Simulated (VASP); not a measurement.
# Band structure of BiPd

Sobolevskite (BiPd), hexagonal, space group P6₃/mmc (No. 194), a = 4.230 Å and c = 5.690 Å. The bands below were taken from an LDA calculation by VASP (8 × 8 × 6 k-points). Zero is the Fermi level.

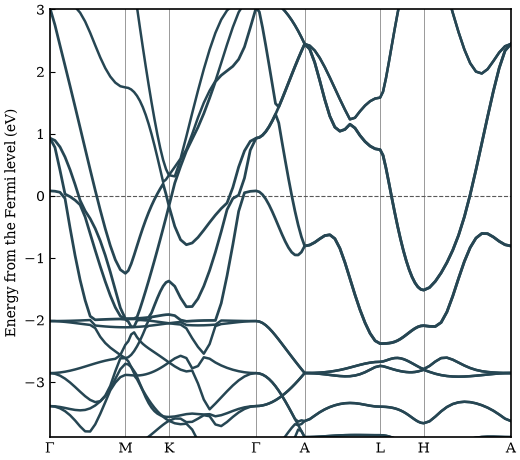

There is no gap: four bands pass through the Fermi level on the path. The lowest of them runs from −2.38 eV at L to 0.08 eV at Γ. Another, higher up, runs from −2.38 eV at L to 1.31 eV between Γ and A (about 40 % of the way from Γ). No spin–orbit coupling is included, which for Bi changes the bands noticeably.

Measured cost: 1.9 min on 4 MPI ranks of AMD EPYC 7R43 (Zen 3), shared host (VASP, SCF and bands, LDA, BiPd, 4 atoms, k-mesh 8×8×6, cutoff 400 eV).
